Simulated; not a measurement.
## Geometry relaxation of GaBrCl₂

System: GaBrCl₂.
Method: RKS PBE0-D4/def2-TZVP.

Figures and captions count atoms from 1; the log counts them from 0 in places.

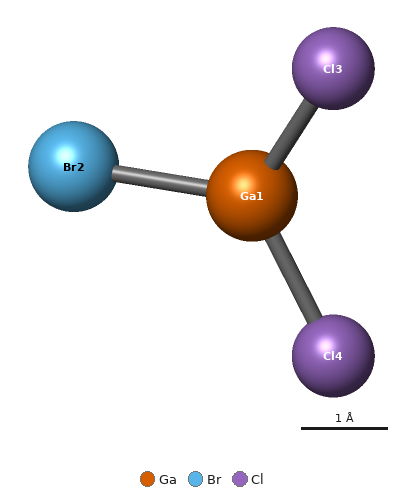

**Figure 1.** The structure as given in the input (ball-and-stick view, seen at a tilt; atoms are numbered from 1 in the order of the input). Sticks mark near contacts.

### Results in brief

```tsv
quantity	value
outcome	converged
total energy	−147452.0742 eV
mean-field energy	−147451.9345 eV
dispersion energy	−0.1397 eV
SCF solution under orbital rotations	stable
largest force (length of the vector) at the end	0.002 eV/Å
dipole moment	0.33 D
hardware	8 threads of Arm Neoverse V2, 23 GiB of memory available, shared host
wall time	7 s (CPU time 49 s)
peak memory	0.59 GiB
```

### The input
```yaml
crystal:
  periodic: [false, false, false]
  atoms:
    - {symbol: Ga, position_ang: [0.831121, -0.178641, -0.019000]}
    - {symbol: Br, position_ang: [1.283117, 1.917668, -0.731137]}
    - {symbol: Cl, position_ang: [0.547675, -1.744126, -1.416596]}
    - {symbol: Cl, position_ang: [0.865185, -0.635461, 2.048491]}
basis:
  gaussian: {orbitals: def2-TZVP}
hamiltonian: {xc: pbe0, dispersion: d4}
relax: {f_tol: 0.005, max_steps: 200}
```

Launch command:
```bash
dft run in.yaml --threads 8 --pin off --events-out ev --progress --plain --max-ram 19148MiB
```

### Output
```
Functional definition: PBE0
  name "PBE0"
  cite "Adamo & Barone, J. Chem. Phys. 110, 6158 (1999) doi:10.1063/1.478522"
  cite "Perdew, Burke & Ernzerhof, Phys. Rev. Lett. 77, 3865 (1996) doi:10.1103/PhysRevLett.77.3865"
  parent pbe
  parameter a = 0.25
  parameter kappa = 0.804
  parameter beta = 0.06672455060314922
  exchange = (1 - a)*pbe_x(kappa = kappa, mu = beta*pi^2/3) + a*exact_x
  correlation = pbe_c(beta = beta)
1362 factors; their error is unknown
mean field evaluation 1: about -147449.8777 eV, gradient 2.9e1 eV
mean field evaluation 2: about -147448.7697 eV, gradient 4.3e1 eV
mean field evaluation 4: about -147451.2338 eV, gradient 8.1e-1 eV
mean field evaluation 8: about -147451.2362 eV, gradient 1.4e-2 eV
mean field evaluation 16: about -147451.9290 eV, gradient 4.5e-5 eV
mean field -147451.92896749 eV, -5418.7584430479 hartree, gradient 4.5e-5 eV, S^2 0.000000; 0 other end points of the search recorded, 0 dependent functions left out
the calculation of the forces begins
reference -147451.92899422 eV, -5418.7584440303 hartree; 50, 50 occupied and 120, 120 virtual orbitals, 1362 factors
relax step   1: F+E_penalty+E_count = -147452.06846305 eV  Δ(F+E_penalty+E_count) = +0.000e0 eV  max|allowed force component| = 1.771e-1 eV/Å  Δτ_max = 0.0000 Å  (28 SCF iters, accepted)
these checks for a lower state are left out or cut short: starts, cluster_reference, orbital_swaps, neighbouring_geometries, increment
1362 factors; their error is unknown
mean field -147451.93391215 eV, -5418.7586247609 hartree, gradient 2.6e-5 eV, S^2 0.000000; 0 other end points of the search recorded, 0 dependent functions left out
the calculation of the forces begins
reference -147451.93393885 eV, -5418.7586257422 hartree; 50, 50 occupied and 120, 120 virtual orbitals, 1362 factors
relax step   2: F+E_penalty+E_count = -147452.07356301 eV  Δ(F+E_penalty+E_count) = -5.100e-3 eV  max|allowed force component| = 5.527e-2 eV/Å  Δτ_max = 0.0312 Å  (29 SCF iters, accepted)
these checks for a lower state are left out or cut short: starts, cluster_reference, orbital_swaps, neighbouring_geometries, increment
1362 factors; their error is unknown
mean field evaluation 32: about -147451.9345 eV, gradient 2.5e-5 eV
mean field -147451.93447595 eV, -5418.7586454802 hartree, gradient 2.5e-5 eV, S^2 0.000000; 0 other end points of the search recorded, 0 dependent functions left out
the calculation of the forces begins
reference -147451.93450265 eV, -5418.7586464613 hartree; 50, 50 occupied and 120, 120 virtual orbitals, 1362 factors
relax step   3: F+E_penalty+E_count = -147452.07415190 eV  Δ(F+E_penalty+E_count) = -5.889e-4 eV  max|allowed force component| = 1.600e-3 eV/Å  Δτ_max = 0.0151 Å  (30 SCF iters, accepted)
```

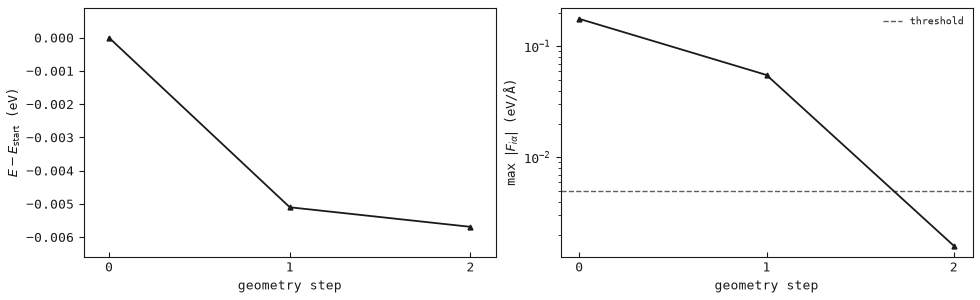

**Figure 2.** Progress of the relaxation, step by step (the first geometry is step 0 here and step 1 in the log).

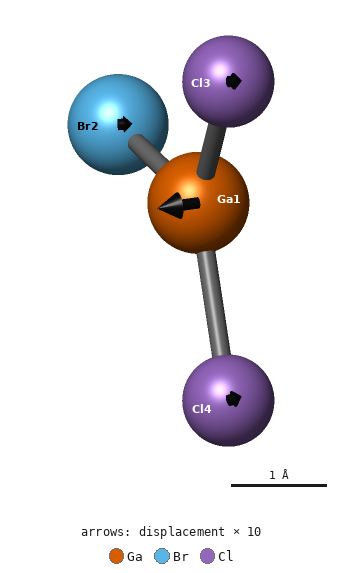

**Figure 3.** The starting structure with the displacements as black arrows, magnified 10 times (ball-and-stick view, seen at an oblique angle). The two geometries are laid on each other by the best rigid fit. The energy falls by 0.006 eV in 2 geometry steps. Largest force component: 0.18 eV/Å at the start, 0.0016 eV/Å at the end. Ga1 moves most after the best rigid fit: 0.046 Å. By element the largest moves are Ga 0.046 Å, Cl 0.016 Å, Br 0.015 Å. Among the contacts that change: Ga1–Br2 2.260 → 2.255 Å. (Atoms are counted from 1 in the order of the input.)

```
1362 factors; their error is unknown
mean field -147451.93447595 eV, -5418.7586454802 hartree, gradient 2.5e-5 eV, S^2 0.000000; 1 other end points of the search recorded, 0 dependent functions left out
the calculation of the forces begins
reference -147451.93450265 eV, -5418.7586464613 hartree; 50, 50 occupied and 120, 120 virtual orbitals, 1362 factors
Total energy: -147452.07417859 eV, -5418.7637794577 hartree
Atom 0 at     0.876658    -0.186890    -0.020533 Å, force     0.000445    -0.000530     0.000129 eV/Å
Atom 1 at     1.267871     1.917354    -0.729640 Å, force    -0.000472    -0.001600     0.000555 eV/Å
Atom 2 at     0.532702    -1.739243    -1.414697 Å, force     0.000058     0.001221     0.000146 eV/Å
Atom 3 at     0.849867    -0.631781     2.046627 Å, force    -0.000031     0.000909    -0.000830 eV/Å
Dipole moment:     0.011699     0.063656    -0.021439 e Å
```

### Trajectory as extended XYZ (Å, eV, eV/Å), 3 frames, from step=1 to step=3
```
4
Properties=species:S:1:pos:R:3:forces:R:3 step=1 energy=-147452.06846
Ga    0.8311   -0.1786   -0.0190    0.1771  -0.0166  -0.0109
Br    1.2831    1.9177   -0.7311   -0.0690  -0.0577   0.0248
Cl    0.5477   -1.7441   -1.4166   -0.0501   0.0510   0.0362
Cl    0.8652   -0.6355    2.0485   -0.0580   0.0234  -0.0501
4
Properties=species:S:1:pos:R:3:forces:R:3 step=2 energy=-147452.07356
Ga    0.8618   -0.1842   -0.0200    0.0553  -0.0154  -0.0001
Br    1.2727    1.9164   -0.7298   -0.0191  -0.0023   0.0025
Cl    0.5377   -1.7403   -1.4156   -0.0172   0.0120   0.0086
Cl    0.8550   -0.6324    2.0472   -0.0190   0.0057  -0.0110
4
Properties=species:S:1:pos:R:3:forces:R:3 step=3 energy=-147452.07415
Ga    0.8767   -0.1869   -0.0205    0.0004  -0.0005   0.0001
Br    1.2679    1.9174   -0.7296   -0.0005  -0.0016   0.0006
Cl    0.5327   -1.7392   -1.4147    0.0001   0.0012   0.0001
Cl    0.8499   -0.6318    2.0466    0.0000   0.0009  -0.0008
```
